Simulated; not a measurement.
# SiN2 (triplet): PBE, BLYP, r2SCAN, B97M-V, PBE0, B3LYP over vertical spin and charge gaps, def2-QZVPP

How well do these functionals follow the top wave-function level for SiN2 (triplet) over vertical spin and charge gaps?

Computed with an electronic-structure code, Gaussian basis. Level: def2-QZVPP, all electrons in the functionals.

The runs, in order: PBE, BLYP, r2SCAN, B97M-V, PBE0, B3LYP, at charge 0, triplet; charge 0, singlet; charge 0, quintet; charge 1, doublet; charge 1, quartet.

2 further runs of the same task are left out: 2 set aside as unsound or not needed.

## (1) The system

The geometry is a PBE0/def2-TZVP stationary point (not a proven minimum).

3 atoms, charge 0, spin multiplicity 3.

Atoms are counted from 1 here; the program's logs count them from 0.

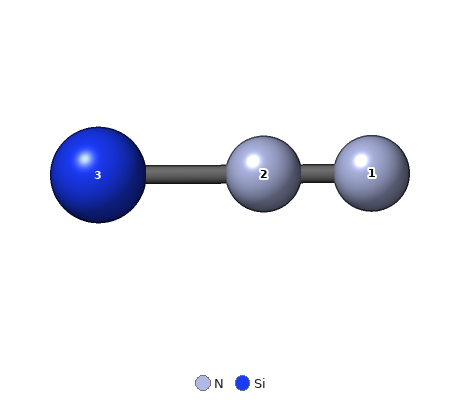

The structure; nitrogen light blue, silicon blue; atoms are numbered from 1 in the order of the file.

No dispersion term is added; B97M-V holds VV10 nonlocal correlation. B3LYP takes the VWN-RPA correlation.

The geometry shown and the zero of energy belong to the point charge 0, triplet. The yardstick, UCCSD(T), and other wave-function levels (R restricted, U unrestricted, valence and pair active spaces) come from earlier runs.

## (2) PBE, charge 0, triplet

in.yaml reads:

```yaml
crystal:
  periodic: [false, false, false]
  atoms:
    - {symbol: N, position_ang: [0.000000, 0.000000, -1.338000]}
    - {symbol: N, position_ang: [0.000000, 0.000000, -0.201300]}
    - {symbol: Si, position_ang: [0.000000, 0.000000, 1.539300]}
basis:
  gaussian: {orbitals: "def2-QZVPP.json"}
magnetization: {spin_polarized: true, initial_magnetization: 2}
hamiltonian: {xc: {name: PBE}}
output: {orbitals: {seedname: orbitals}}
```

Command:

```
dft run in.yaml --threads 1 --pin off --events-out ev --progress --plain --max-ram 2393MiB
```

Output (excerpt; [...] marks lines left out):

```text
Functional definition: PBE
  name "PBE"
  cite "Perdew, Burke & Ernzerhof, Phys. Rev. Lett. 77, 3865 (1996) doi:10.1103/PhysRevLett.77.3865"
  parent pbe
[...]
695 factors; their error is unknown
[...]
mean field -10850.14695981 eV, -398.7355462792 hartree, gradient 6.9e-6 eV, S^2 2.014427; 0 other end points of the search recorded, 0 dependent functions left out
reference -10850.14699661 eV, -398.7355476316 hartree; 15, 13 occupied and 169, 171 virtual orbitals, 695 factors
Total energy: -10850.14699661 eV, -398.7355476316 hartree
```

It took 6.5 s on 1 thread of Arm Neoverse N1, shared host.

From the report: ⟨S²⟩ of the determinant 2.014 (pure triplet: 2.00).

## (3) PBE, charge 0, singlet

Edit in.yaml of step 2 so:

```diff
@@ -8,3 +8,3 @@
   gaussian: {orbitals: "def2-QZVPP.json"}
-magnetization: {spin_polarized: true, initial_magnetization: 2}
+magnetization: {spin_polarized: true, initial_magnetization: 0}
 hamiltonian: {xc: {name: PBE}}
```

Same command.

Output (excerpt; [...] marks lines left out):

```text
Functional definition: PBE
  name "PBE"
  cite "Perdew, Burke & Ernzerhof, Phys. Rev. Lett. 77, 3865 (1996) doi:10.1103/PhysRevLett.77.3865"
  parent pbe
[...]
695 factors; their error is unknown
[...]
mean field -10849.93018422 eV, -398.7275799233 hartree, gradient 2.5e-5 eV, S^2 1.010559; 9 other end points of the search recorded, 0 dependent functions left out
reference -10849.93021917 eV, -398.7275812075 hartree; 14, 14 occupied and 170, 170 virtual orbitals, 695 factors
Total energy: -10849.93021917 eV, -398.7275812075 hartree
```

It took 35 s on 1 thread of Arm Neoverse N1, shared host; peak memory 0.36 GiB.

From the report: ⟨S²⟩ of the determinant 1.011 (pure singlet: 0.00). The determinant is far from a pure spin state, so its energy mixes those of several spin states (harmless only where they are near-degenerate, as at dissociation).

From charge 0, triplet: +5.0 kcal/mol.

## (4) PBE, charge 0, quintet

Edit in.yaml of step 3 so:

```diff
@@ -8,3 +8,3 @@
   gaussian: {orbitals: "def2-QZVPP.json"}
-magnetization: {spin_polarized: true, initial_magnetization: 0}
+magnetization: {spin_polarized: true, initial_magnetization: 4}
 hamiltonian: {xc: {name: PBE}}
```

Launched as before.

Output (excerpt; [...] marks lines left out):

```text
Functional definition: PBE
  name "PBE"
  cite "Perdew, Burke & Ernzerhof, Phys. Rev. Lett. 77, 3865 (1996) doi:10.1103/PhysRevLett.77.3865"
  parent pbe
[...]
695 factors; their error is unknown
[...]
mean field -10844.67983048 eV, -398.5346329823 hartree, gradient 2.0e-5 eV, S^2 6.004931; 10 other end points of the search recorded, 0 dependent functions left out
reference -10844.67986859 eV, -398.5346343825 hartree; 16, 12 occupied and 168, 172 virtual orbitals, 695 factors
Total energy: -10844.67986859 eV, -398.5346343825 hartree
```

It took 42 s on 1 thread of Arm Neoverse N1, shared host; peak memory 0.35 GiB.

From the report: ⟨S²⟩ of the determinant 6.005 (pure quintet: 6.00).

From charge 0, triplet: +126.1 kcal/mol.

## (5) PBE, charge 1, doublet

Edit in.yaml of step 4 so:

```diff
@@ -8,3 +8,4 @@
   gaussian: {orbitals: "def2-QZVPP.json"}
-magnetization: {spin_polarized: true, initial_magnetization: 4}
+total_charge: 1
+magnetization: {spin_polarized: true, initial_magnetization: 1}
 hamiltonian: {xc: {name: PBE}}
```

Launched as before.

Output (excerpt; [...] marks lines left out):

```text
Functional definition: PBE
  name "PBE"
  cite "Perdew, Burke & Ernzerhof, Phys. Rev. Lett. 77, 3865 (1996) doi:10.1103/PhysRevLett.77.3865"
  parent pbe
[...]
695 factors; their error is unknown
[...]
mean field -10841.67420797 eV, -398.4241783920 hartree, gradient 2.7e-5 eV, S^2 0.756813; 3 other end points of the search recorded, 0 dependent functions left out
reference -10841.67424641 eV, -398.4241798048 hartree; 14, 13 occupied and 170, 171 virtual orbitals, 695 factors
Total energy: -10841.67424641 eV, -398.4241798048 hartree
```

It took 19 s on 1 thread of Arm Neoverse N1, shared host; peak memory 0.31 GiB.

From the report: ⟨S²⟩ of the determinant 0.757 (pure doublet: 0.75).

From charge 0, triplet: +195.4 kcal/mol.

## (6) PBE, charge 1, quartet

Edit in.yaml of step 5 so:

```diff
@@ -9,3 +9,3 @@
 total_charge: 1
-magnetization: {spin_polarized: true, initial_magnetization: 1}
+magnetization: {spin_polarized: true, initial_magnetization: 3}
 hamiltonian: {xc: {name: PBE}}
```

The command is unchanged.

Output (excerpt; [...] marks lines left out):

```text
Functional definition: PBE
  name "PBE"
  cite "Perdew, Burke & Ernzerhof, Phys. Rev. Lett. 77, 3865 (1996) doi:10.1103/PhysRevLett.77.3865"
  parent pbe
[...]
695 factors; their error is unknown
[...]
mean field -10838.91512744 eV, -398.3227840527 hartree, gradient 1.2e-5 eV, S^2 3.757793; 0 other end points of the search recorded, 0 dependent functions left out
reference -10838.91517130 eV, -398.3227856646 hartree; 15, 12 occupied and 169, 172 virtual orbitals, 695 factors
Total energy: -10838.91517130 eV, -398.3227856646 hartree
```

It took 6.5 s on 1 thread of Arm Neoverse N1, shared host.

From the report: ⟨S²⟩ of the determinant 3.758 (pure quartet: 3.75).

From charge 0, triplet: +259.0 kcal/mol.

## (7) BLYP, charge 0, triplet

Edit in.yaml of step 6 so:

```diff
@@ -8,5 +8,3 @@
   gaussian: {orbitals: "def2-QZVPP.json"}
-total_charge: 1
-magnetization: {spin_polarized: true, initial_magnetization: 3}
-hamiltonian: {xc: {name: PBE}}
-output: {orbitals: {seedname: orbitals}}
+magnetization: {spin_polarized: true, initial_magnetization: 2}
+hamiltonian: {xc: {name: BLYP}}
```

Same command.

Output (excerpt; [...] marks lines left out):

```text
Functional definition: BLYP
  name "BLYP"
  cite "Becke, Phys. Rev. A 38, 3098 (1988) doi:10.1103/PhysRevA.38.3098"
  cite "Lee, Yang & Parr, Phys. Rev. B 37, 785 (1988) doi:10.1103/PhysRevB.37.785"
[...]
695 factors; their error is unknown
[...]
mean field -10857.16320885 eV, -398.9933886758 hartree, gradient 6.8e-5 eV, S^2 2.011290; 0 other end points of the search recorded, 0 dependent functions left out
reference -10857.16348432 eV, -398.9933987990 hartree; 15, 13 occupied and 169, 171 virtual orbitals, 695 factors
Total energy: -10857.16348432 eV, -398.9933987990 hartree
```

It took 7 s on 1 thread of Arm Neoverse N1, shared host.

From the report: ⟨S²⟩ of the determinant 2.011 (pure triplet: 2.00).

## (8) BLYP, charge 0, singlet

Edit in.yaml of step 7 so:

```diff
@@ -8,3 +8,3 @@
   gaussian: {orbitals: "def2-QZVPP.json"}
-magnetization: {spin_polarized: true, initial_magnetization: 2}
+magnetization: {spin_polarized: true, initial_magnetization: 0}
 hamiltonian: {xc: {name: BLYP}}
```

Same command.

Output (excerpt; [...] marks lines left out):

```text
Functional definition: BLYP
  name "BLYP"
  cite "Becke, Phys. Rev. A 38, 3098 (1988) doi:10.1103/PhysRevA.38.3098"
  cite "Lee, Yang & Parr, Phys. Rev. B 37, 785 (1988) doi:10.1103/PhysRevB.37.785"
[...]
695 factors; their error is unknown
[...]
mean field -10856.99274527 eV, -398.9871242547 hartree, gradient 1.3e-5 eV, S^2 1.008256; 8 other end points of the search recorded, 0 dependent functions left out
reference -10856.99301841 eV, -398.9871342925 hartree; 14, 14 occupied and 170, 170 virtual orbitals, 695 factors
Total energy: -10856.99301841 eV, -398.9871342925 hartree
```

It took 37 s on 1 thread of Arm Neoverse N1, shared host; peak memory 0.36 GiB.

From the report: ⟨S²⟩ of the determinant 1.008 (pure singlet: 0.00). The determinant is far from a pure spin state, so its energy mixes those of several spin states (harmless only where they are near-degenerate, as at dissociation).

From charge 0, triplet: +3.9 kcal/mol.

## (9) BLYP, charge 0, quintet

Edit in.yaml of step 8 so:

```diff
@@ -8,3 +8,3 @@
   gaussian: {orbitals: "def2-QZVPP.json"}
-magnetization: {spin_polarized: true, initial_magnetization: 0}
+magnetization: {spin_polarized: true, initial_magnetization: 4}
 hamiltonian: {xc: {name: BLYP}}
```

Launched as before.

Output (excerpt; [...] marks lines left out):

```text
Functional definition: BLYP
  name "BLYP"
  cite "Becke, Phys. Rev. A 38, 3098 (1988) doi:10.1103/PhysRevA.38.3098"
  cite "Lee, Yang & Parr, Phys. Rev. B 37, 785 (1988) doi:10.1103/PhysRevB.37.785"
[...]
695 factors; their error is unknown
[...]
mean field -10851.45436877 eV, -398.7835926722 hartree, gradient 3.3e-5 eV, S^2 6.005223; 6 other end points of the search recorded, 0 dependent functions left out
reference -10851.45463400 eV, -398.7836024195 hartree; 16, 12 occupied and 168, 172 virtual orbitals, 695 factors
Total energy: -10851.45463400 eV, -398.7836024195 hartree
```

Wall time 35 s (1 thread of Arm Neoverse N1, shared host); peak memory 0.35 GiB.

From the report: ⟨S²⟩ of the determinant 6.005 (pure quintet: 6.00).

From charge 0, triplet: +131.6 kcal/mol.

## (10) BLYP, charge 1, doublet

Edit in.yaml of step 9 so:

```diff
@@ -8,3 +8,4 @@
   gaussian: {orbitals: "def2-QZVPP.json"}
-magnetization: {spin_polarized: true, initial_magnetization: 4}
+total_charge: 1
+magnetization: {spin_polarized: true, initial_magnetization: 1}
 hamiltonian: {xc: {name: BLYP}}
```

The command is unchanged.

Output (excerpt; [...] marks lines left out):

```text
Functional definition: BLYP
  name "BLYP"
  cite "Becke, Phys. Rev. A 38, 3098 (1988) doi:10.1103/PhysRevA.38.3098"
  cite "Lee, Yang & Parr, Phys. Rev. B 37, 785 (1988) doi:10.1103/PhysRevB.37.785"
[...]
695 factors; their error is unknown
[...]
mean field -10848.93185756 eV, -398.6908920951 hartree, gradient 2.5e-5 eV, S^2 0.755608; 3 other end points of the search recorded, 0 dependent functions left out
reference -10848.93212891 eV, -398.6909020673 hartree; 14, 13 occupied and 170, 171 virtual orbitals, 695 factors
Total energy: -10848.93212891 eV, -398.6909020673 hartree
```

Wall time 21 s (1 thread of Arm Neoverse N1, shared host); peak memory 0.3 GiB.

From the report: ⟨S²⟩ of the determinant 0.756 (pure doublet: 0.75).

From charge 0, triplet: +189.8 kcal/mol.

## (11) BLYP, charge 1, quartet

Edit in.yaml of step 10 so:

```diff
@@ -9,3 +9,3 @@
 total_charge: 1
-magnetization: {spin_polarized: true, initial_magnetization: 1}
+magnetization: {spin_polarized: true, initial_magnetization: 3}
 hamiltonian: {xc: {name: BLYP}}
```

Same command.

Output (excerpt; [...] marks lines left out):

```text
Functional definition: BLYP
  name "BLYP"
  cite "Becke, Phys. Rev. A 38, 3098 (1988) doi:10.1103/PhysRevA.38.3098"
  cite "Lee, Yang & Parr, Phys. Rev. B 37, 785 (1988) doi:10.1103/PhysRevB.37.785"
[...]
695 factors; their error is unknown
[...]
mean field -10845.85280374 eV, -398.5777389544 hartree, gradient 1.8e-5 eV, S^2 3.757451; 0 other end points of the search recorded, 0 dependent functions left out
reference -10845.85307896 eV, -398.5777490684 hartree; 15, 12 occupied and 169, 172 virtual orbitals, 695 factors
Total energy: -10845.85307896 eV, -398.5777490684 hartree
```

It took 8 s on 1 thread of Arm Neoverse N1, shared host.

From the report: ⟨S²⟩ of the determinant 3.757 (pure quartet: 3.75).

From charge 0, triplet: +260.8 kcal/mol.

## (12) r2SCAN, charge 0, triplet

Edit in.yaml of step 11 so:

```diff
@@ -8,4 +8,3 @@
   gaussian: {orbitals: "def2-QZVPP.json"}
-total_charge: 1
-magnetization: {spin_polarized: true, initial_magnetization: 3}
-hamiltonian: {xc: {name: BLYP}}
+magnetization: {spin_polarized: true, initial_magnetization: 2}
+hamiltonian: {xc: {name: r2SCAN}}
```

Launched as before.

Output (excerpt; [...] marks lines left out):

```text
Functional definition: r2SCAN
  name "r2SCAN"
  cite "Furness, Kaplan, Ning, Perdew & Sun, J. Phys. Chem. Lett. 11, 8208 (2020) doi:10.1021/acs.jpclett.0c02405"
  cite "Furness, Kaplan, Ning, Perdew & Sun, J. Phys. Chem. Lett. 11, 9248 (2020) doi:10.1021/acs.jpclett.0c03077"
  parent r2scan
[...]
695 factors; their error is unknown
[...]
mean field -10854.93464457 eV, -398.9114904489 hartree, gradient 4.5e-5 eV, S^2 2.036116; 0 other end points of the search recorded, 0 dependent functions left out
reference -10854.93465944 eV, -398.9114909955 hartree; 15, 13 occupied and 169, 171 virtual orbitals, 695 factors
Total energy: -10854.93465944 eV, -398.9114909955 hartree
```

Run time: 16 s. Hardware: 1 thread of Arm Neoverse N1, shared host.

From the report: ⟨S²⟩ of the determinant 2.036 (pure triplet: 2.00).

## (13) r2SCAN, charge 0, singlet

Edit in.yaml of step 12 so:

```diff
@@ -8,3 +8,3 @@
   gaussian: {orbitals: "def2-QZVPP.json"}
-magnetization: {spin_polarized: true, initial_magnetization: 2}
+magnetization: {spin_polarized: true, initial_magnetization: 0}
 hamiltonian: {xc: {name: r2SCAN}}
```

The command is unchanged.

Output (excerpt; [...] marks lines left out):

```text
Functional definition: r2SCAN
  name "r2SCAN"
  cite "Furness, Kaplan, Ning, Perdew & Sun, J. Phys. Chem. Lett. 11, 8208 (2020) doi:10.1021/acs.jpclett.0c02405"
  cite "Furness, Kaplan, Ning, Perdew & Sun, J. Phys. Chem. Lett. 11, 9248 (2020) doi:10.1021/acs.jpclett.0c03077"
  parent r2scan
[...]
695 factors; their error is unknown
[...]
mean field -10854.73991020 eV, -398.9043340929 hartree, gradient 8.4e-5 eV, S^2 1.025583; 7 other end points of the search recorded, 0 dependent functions left out
reference -10854.73992515 eV, -398.9043346423 hartree; 14, 14 occupied and 170, 170 virtual orbitals, 695 factors
Total energy: -10854.73992515 eV, -398.9043346423 hartree
```

Run time: 82 s. Hardware: 1 thread of Arm Neoverse N1, shared host; peak memory 0.39 GiB.

From the report: ⟨S²⟩ of the determinant 1.026 (pure singlet: 0.00). The determinant is far from a pure spin state, so its energy mixes those of several spin states (harmless only where they are near-degenerate, as at dissociation).

From charge 0, triplet: +4.5 kcal/mol.

## (14) r2SCAN, charge 0, quintet

Edit in.yaml of step 13 so:

```diff
@@ -8,3 +8,3 @@
   gaussian: {orbitals: "def2-QZVPP.json"}
-magnetization: {spin_polarized: true, initial_magnetization: 0}
+magnetization: {spin_polarized: true, initial_magnetization: 4}
 hamiltonian: {xc: {name: r2SCAN}}
```

Launched as before.

Output (excerpt; [...] marks lines left out):

```text
Functional definition: r2SCAN
  name "r2SCAN"
  cite "Furness, Kaplan, Ning, Perdew & Sun, J. Phys. Chem. Lett. 11, 8208 (2020) doi:10.1021/acs.jpclett.0c02405"
  cite "Furness, Kaplan, Ning, Perdew & Sun, J. Phys. Chem. Lett. 11, 9248 (2020) doi:10.1021/acs.jpclett.0c03077"
  parent r2scan
[...]
695 factors; their error is unknown
[...]
mean field -10849.77188624 eV, -398.7217625798 hartree, gradient 3.1e-5 eV, S^2 6.011099; 6 other end points of the search recorded, 0 dependent functions left out
reference -10849.77190154 eV, -398.7217631419 hartree; 16, 12 occupied and 168, 172 virtual orbitals, 695 factors
Total energy: -10849.77190154 eV, -398.7217631419 hartree
```

Wall time 47 s (1 thread of Arm Neoverse N1, shared host); peak memory 0.36 GiB.

From the report: ⟨S²⟩ of the determinant 6.011 (pure quintet: 6.00).

From charge 0, triplet: +119.1 kcal/mol.

## (15) r2SCAN, charge 1, doublet

Edit in.yaml of step 14 so:

```diff
@@ -8,3 +8,4 @@
   gaussian: {orbitals: "def2-QZVPP.json"}
-magnetization: {spin_polarized: true, initial_magnetization: 4}
+total_charge: 1
+magnetization: {spin_polarized: true, initial_magnetization: 1}
 hamiltonian: {xc: {name: r2SCAN}}
```

The command is unchanged.

Output (excerpt; [...] marks lines left out):

```text
Functional definition: r2SCAN
  name "r2SCAN"
  cite "Furness, Kaplan, Ning, Perdew & Sun, J. Phys. Chem. Lett. 11, 8208 (2020) doi:10.1021/acs.jpclett.0c02405"
  cite "Furness, Kaplan, Ning, Perdew & Sun, J. Phys. Chem. Lett. 11, 9248 (2020) doi:10.1021/acs.jpclett.0c03077"
  parent r2scan
[...]
695 factors; their error is unknown
[...]
mean field -10846.33697637 eV, -398.5955319702 hartree, gradient 3.9e-5 eV, S^2 0.766423; 4 other end points of the search recorded, 0 dependent functions left out
reference -10846.33699006 eV, -398.5955324735 hartree; 14, 13 occupied and 170, 171 virtual orbitals, 695 factors
Total energy: -10846.33699006 eV, -398.5955324735 hartree
```

It took 43 s on 1 thread of Arm Neoverse N1, shared host; peak memory 0.35 GiB.

From the report: ⟨S²⟩ of the determinant 0.766 (pure doublet: 0.75).

From charge 0, triplet: +198.3 kcal/mol.

## (16) r2SCAN, charge 1, quartet

Edit in.yaml of step 15 so:

```diff
@@ -9,3 +9,3 @@
 total_charge: 1
-magnetization: {spin_polarized: true, initial_magnetization: 1}
+magnetization: {spin_polarized: true, initial_magnetization: 3}
 hamiltonian: {xc: {name: r2SCAN}}
```

The command is unchanged.

Output (excerpt; [...] marks lines left out):

```text
Functional definition: r2SCAN
  name "r2SCAN"
  cite "Furness, Kaplan, Ning, Perdew & Sun, J. Phys. Chem. Lett. 11, 8208 (2020) doi:10.1021/acs.jpclett.0c02405"
  cite "Furness, Kaplan, Ning, Perdew & Sun, J. Phys. Chem. Lett. 11, 9248 (2020) doi:10.1021/acs.jpclett.0c03077"
  parent r2scan
[...]
695 factors; their error is unknown
[...]
mean field -10843.94286774 eV, -398.5075501011 hartree, gradient 3.7e-5 eV, S^2 3.770273; 0 other end points of the search recorded, 0 dependent functions left out
reference -10843.94288334 eV, -398.5075506741 hartree; 15, 12 occupied and 169, 172 virtual orbitals, 695 factors
Total energy: -10843.94288334 eV, -398.5075506741 hartree
```

Wall time 15 s (1 thread of Arm Neoverse N1, shared host).

From the report: ⟨S²⟩ of the determinant 3.770 (pure quartet: 3.75).

From charge 0, triplet: +253.5 kcal/mol.

## (17) B97M-V, charge 0, triplet

Edit in.yaml of step 16 so:

```diff
@@ -8,4 +8,3 @@
   gaussian: {orbitals: "def2-QZVPP.json"}
-total_charge: 1
-magnetization: {spin_polarized: true, initial_magnetization: 3}
-hamiltonian: {xc: {name: r2SCAN}}
+magnetization: {spin_polarized: true, initial_magnetization: 2}
+hamiltonian: {xc: {name: B97M-V}}
```

Launched as before.

Output (excerpt; [...] marks lines left out):

```text
Functional definition: B97M-V
  name "B97M-V"
  cite "Mardirossian & Head-Gordon, J. Chem. Phys. 142, 074111 (2015) doi:10.1063/1.4907719"
  cite "Becke, J. Chem. Phys. 107, 8554 (1997) doi:10.1063/1.475007"
  cite "Vydrov & Van Voorhis, J. Chem. Phys. 133, 244103 (2010) doi:10.1063/1.3521275"
  # Of w^i u^j: cxij and so on, Table III.
[...]
  gx(w, u) = cx00 + cx01*u + cx02*u^2 + (cx10 + cx11*u)*w
[...]
  gos(w, u) = cos00 + cos01*u + cos03*u^3 + cos10*w + cos32*w^3*u^2
[...]
      + integral(e_c_pw_mod_opposite_spin*gos(b97_w_opposite, b97_u_opposite)) + vv10(b, c)
695 factors; their error is unknown
[...]
mean field -10854.62241787 eV, -398.9000163292 hartree, gradient 4.2e-5 eV, S^2 2.023462; 0 other end points of the search recorded, 0 dependent functions left out
reference -10854.62247098 eV, -398.9000182813 hartree; 15, 13 occupied and 169, 171 virtual orbitals, 695 factors
Total energy: -10854.62247098 eV, -398.9000182813 hartree
```

Wall time 23 s (1 thread of Arm Neoverse N1, shared host); peak memory 0.29 GiB.

From the report: ⟨S²⟩ of the determinant 2.023 (pure triplet: 2.00).

## (18) B97M-V, charge 0, singlet

Edit in.yaml of step 17 so:

```diff
@@ -8,3 +8,3 @@
   gaussian: {orbitals: "def2-QZVPP.json"}
-magnetization: {spin_polarized: true, initial_magnetization: 2}
+magnetization: {spin_polarized: true, initial_magnetization: 0}
 hamiltonian: {xc: {name: B97M-V}}
```

The command is unchanged.

Output (excerpt; [...] marks lines left out):

```text
Functional definition: B97M-V
  name "B97M-V"
  cite "Mardirossian & Head-Gordon, J. Chem. Phys. 142, 074111 (2015) doi:10.1063/1.4907719"
  cite "Becke, J. Chem. Phys. 107, 8554 (1997) doi:10.1063/1.475007"
  cite "Vydrov & Van Voorhis, J. Chem. Phys. 133, 244103 (2010) doi:10.1063/1.3521275"
  # Of w^i u^j: cxij and so on, Table III.
[...]
  gx(w, u) = cx00 + cx01*u + cx02*u^2 + (cx10 + cx11*u)*w
[...]
  gos(w, u) = cos00 + cos01*u + cos03*u^3 + cos10*w + cos32*w^3*u^2
[...]
      + integral(e_c_pw_mod_opposite_spin*gos(b97_w_opposite, b97_u_opposite)) + vv10(b, c)
695 factors; their error is unknown
[...]
mean field -10854.33497665 eV, -398.8894530595 hartree, gradient 4.5e-5 eV, S^2 1.012479; 8 other end points of the search recorded, 0 dependent functions left out
reference -10854.33502736 eV, -398.8894549228 hartree; 14, 14 occupied and 170, 170 virtual orbitals, 695 factors
Total energy: -10854.33502736 eV, -398.8894549228 hartree
```

It took 2.1 min on 1 thread of Arm Neoverse N1, shared host; peak memory 0.48 GiB.

From the report: ⟨S²⟩ of the determinant 1.012 (pure singlet: 0.00). The determinant is far from a pure spin state, so its energy mixes those of several spin states (harmless only where they are near-degenerate, as at dissociation).

From charge 0, triplet: +6.6 kcal/mol.

(Part 1 of 2 ends here.)
